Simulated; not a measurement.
## Ir: 7 runs along one coordinate

System: Ir (P6₃/mmc, 2 atoms in the cell).
Method: DFT PBE, scalar-relativistic, plane waves, PAW, PAW set soft_1, no spin polarisation.

The 7 runs differ only in the geometry, by a strain of the cell at fixed fractional positions. Against run 4, the strain is εxx = η and εyy = η. The structure derives from a Materials Project entry.

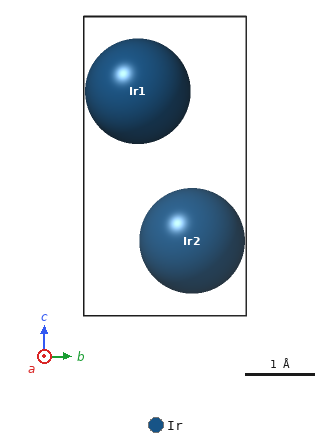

Figure 1. The structure of run 4 (spheres-only view of the cell of the calculation, along the a axis; atoms are numbered from 1 in the order of the input).

### Input of run 4
```yaml
crystal:
  lattice:
    - [2.7478111495, 0.0, 0.0]
    - [-1.3739055747, 2.3796742603, 0.0]
    - [0.0, 0.0, 4.3787]
  atoms:
    - { symbol: Ir, position: [0.6666666667, 0.3333333333, 0.75] }
    - { symbol: Ir, position: [0.3333333333, 0.6666666667, 0.25] }
basis:
  ecutwfc: 420
kpoints:
  mp_grid: { grid: [18, 18, 10] }
hamiltonian:
  xc: pbe
  pseudopotentials: { kind: paw, paw: { folder: soft_1 } }
scf:
  occupations: { method: gaussian, width: 0.15 }
output:
  forces: true
  stress: true
  eigenvalues: true
```

Command:
```bash
dft run input.yaml --threads 1 --pin off --max-ram 2048MiB --backend cpu --events-out ev --progress --plain --runs-dir out
```

Lattice vectors (Å) and fractional positions of run 4:
```
   2.747811    0.000000    0.000000
  -1.373906    2.379674    0.000000
   0.000000    0.000000    4.378700
Ir  0.666667  0.333333  0.750000
Ir  0.333333  0.666667  0.250000
```

Run 6 differs from it as follows:
```diff
-    - [2.7478111495, 0.0, 0.0]
-    - [-1.3739055747, 2.3796742603, 0.0]
+    - [2.876, 0.0, 0.0]
+    - [-1.438, 2.4906890613, 0.0]
```

### Results, with one run withheld

```csv
run,strain parameter η (%),"free energy per atom, from the lowest run given (meV)",pressure (GPa)
1,−6.9987,528.22,85.49
2,−4.6659,227.59,51.85
3,−2.3332,61.27,26.03
4,0.0000,0.00,6.37
5,2.3324,20.02,−8.43
6,4.6651,?,?
7,7.0015,226.24,−27.60
```

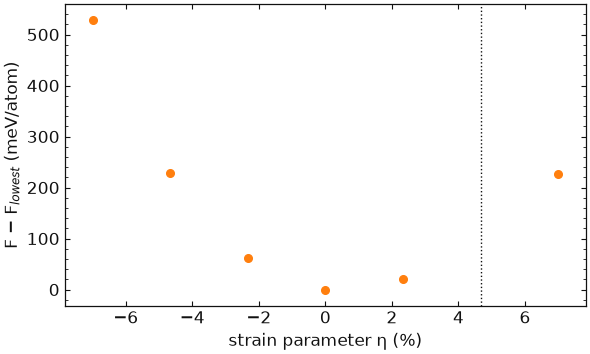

Figure 2. Free energy per atom of the runs given; the dotted line marks run 6.

What should run 6 give?

A cubic polynomial in the coordinate, fitted to the 6 runs given, misses them by at most 1.53 meV per atom. With x = η + 0.7773, it reads F = 8.9077 − 19.328 x + 8.4197 x² − 0.3016 x³ (meV per atom). At run 6 it gives 104.49 meV per atom, and the run itself gives 100.81. The fit has its minimum at η = 0.4516 %. So low a polynomial doesn't follow these energies more closely.

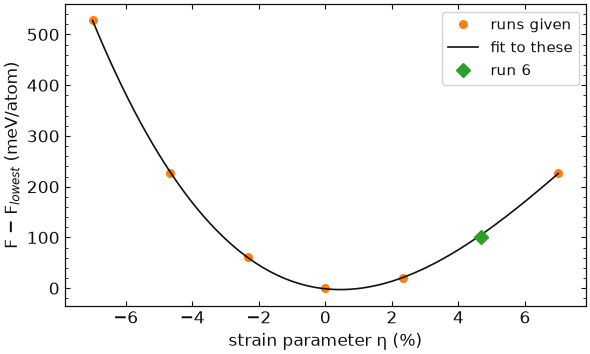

Figure 3. The fit and the withheld run.

### Output, shortened to warnings, some set-up lines, iterations and results (run 6)
```
Basis set: ecut = 420 eV, 627 PW (Γ), exchange–correlation on 40×40×60 points (8 copies of the dense FFT grid, shifted against one another)
Symmetry: 24 space group operations
k-points: 222 of 3240
Initial density: superposition of atomic densities (chi_scale 0.1, normalization cell)
[...]
SCF iter   1: F=—  HF=-23873.445158 eV  |F-HF|=—  |Δ(HF+E_count)|=         —  Δρ=3.89e-2  dr2=4.53e-1  ethr=3.10e-3  ⟨swp⟩=4.4  Hψ=17640  notcnv=0
SCF iter   2: F=—  HF=-23873.354050 eV  |F-HF|=—  |Δ(HF+E_count)|=   9.11e-2  Δρ=2.31e-2  dr2=1.56e-1  ethr=1.33e-3  ⟨swp⟩=1.9  Hψ=7056  notcnv=0
SCF iter   3: F=—  HF=-23873.312693 eV  |F-HF|=—  |Δ(HF+E_count)|=   4.14e-2  Δρ=1.75e-3  dr2=3.67e-4  ethr=4.58e-4  ⟨swp⟩=2.0  Hψ=7424  notcnv=0
SCF iter   4: F=—  HF=-23873.312949 eV  |F-HF|=—  |Δ(HF+E_count)|=   2.56e-4  Δρ=4.33e-4  dr2=4.08e-5  ethr=1.08e-6  ⟨swp⟩=2.4  Hψ=8814  notcnv=0
SCF iter   5: F=—  HF=-23873.312945 eV  |F-HF|=—  |Δ(HF+E_count)|=   4.94e-6  Δρ=5.75e-5  dr2=5.56e-7  ethr=1.20e-7  ⟨swp⟩=2.7  Hψ=8147  notcnv=0
SCF iter   6: F=-23873.312944 eV  HF=-23873.312944 eV  |F-HF|=2.44e-10  |Δ(HF+E_count)|=   1.07e-7  Δρ=1.16e-5  dr2=1.93e-8  ethr=2.94e-10  ⟨swp⟩=5.4  Hψ=20745  notcnv=0
SCF 1 converged in 6 iterations: F = -23873.312944 eV  dr2 = 1.93e-8
SCF converged after 6 iterations
Free energy (F): -23873.312944 eV
Harris-Foulkes:  -23873.312944 eV  (|F-HF|=2.44e-10)
Internal energy: -23873.275327 eV  (E = F + TS)
E sigma→0 (E₀):  -23873.294136 eV
Entropy (-TS):   -0.037618 eV (-18.809 meV/atom)
Fermi energy:    22.776992 eV
--- Per-component energies (eV) ---
  E_band       = -258.193919
  E_kinetic    = 1073.893828
  E_local      = -2439.231310  (includes V_loc(G=0)·N_el)
  E_nonlocal   = 379.167792
  E_hartree    = 899.240317
  E_xc         = -457.953312
  E_vxc        = -509.951982  (∫ρ·V_xc dr)
  E_paw        = -18529.854384  (= ΣΔE_a)
  E_vpaw       = -560.546199  (= ΣTr[D̂ρ^β])
  E_aug_tail   = 0.000722  (compensation charges beyond the density's cutoff)
  E_ewald      = -4798.538980
  E_smearing   = -0.037618  (= −TS)
  E_closure    = 0.000000  (closes the sum)
  Σ components = -23873.312944   (vs F -23873.312944, Δ=0.00e0)
--- Forces (eV/Å), atoms counted from 1 ---
  atom   1  Ir    -0.00000000     0.00000000     0.00000000
  atom   2  Ir     0.00000000    -0.00000000     0.00000000
  max |Σ_I F_I| component: 0.00e0 eV/Å
--- Stress (GPa, compression-positive) ---
      -24.136585       0.000000       0.000000
        0.000000     -24.136585       0.000000
        0.000000       0.000000     -10.085989
  P = ⅓ Tr σ = -19.4531 GPa (-194.531 kbar)
```

Notes: Spin–orbit coupling is left out, which matters for Ir.

Cost: 7 timed runs behind this (PBE single point; inputs of 2 atoms) took 8.8 to 12 s of wall time each (median 9.5 s), on one thread of Arm Neoverse N1. The hosts were shared, and the program was a development build.
